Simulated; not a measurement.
# Relaxation around a Rb vacancy in Rb₂SiF₆

A Rb vacancy in Rb₂SiF₆, a crystal with space group Fm3̄m: neutral, in a supercell of 35 atoms whose total spin moment was set to 1 μB. The atoms were relaxed with PBEsol.

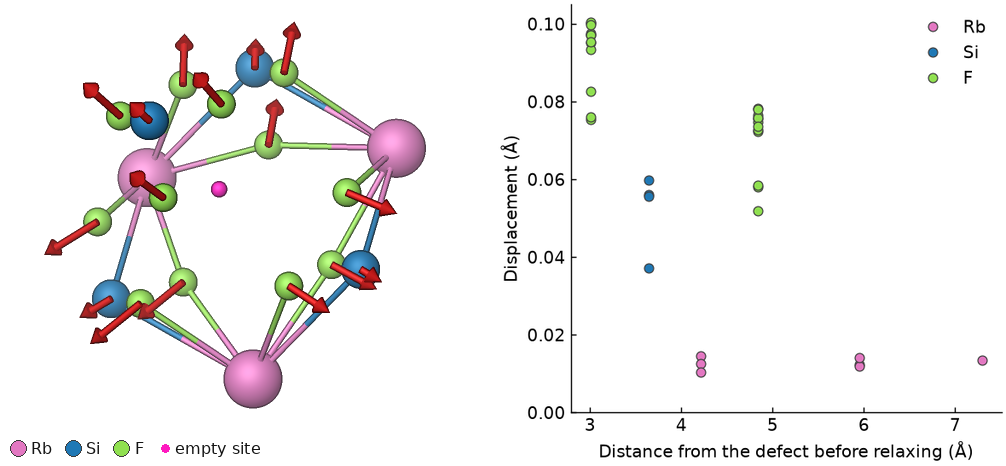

Left: the surroundings of the defect before relaxing, with arrows 15 times as long as the displacements. Right: how far each atom moves.

The nearest neighbours of the empty site are twelve F. Their distance from it grows from 3.00 to 3.09 Å on average. The largest displacement is 0.10 Å; beyond 4.2 Å, half the shortest distance between a defect and its periodic image, no atom moves by more than 0.08 Å.

Run time: 37 s on 4 threads of Arm Neoverse V2, shared host (relaxation of atoms, PBEsol, spin-polarised, Rb7Si4F24, 35 atoms, k-mesh 1×1×1, cutoff 420 eV).
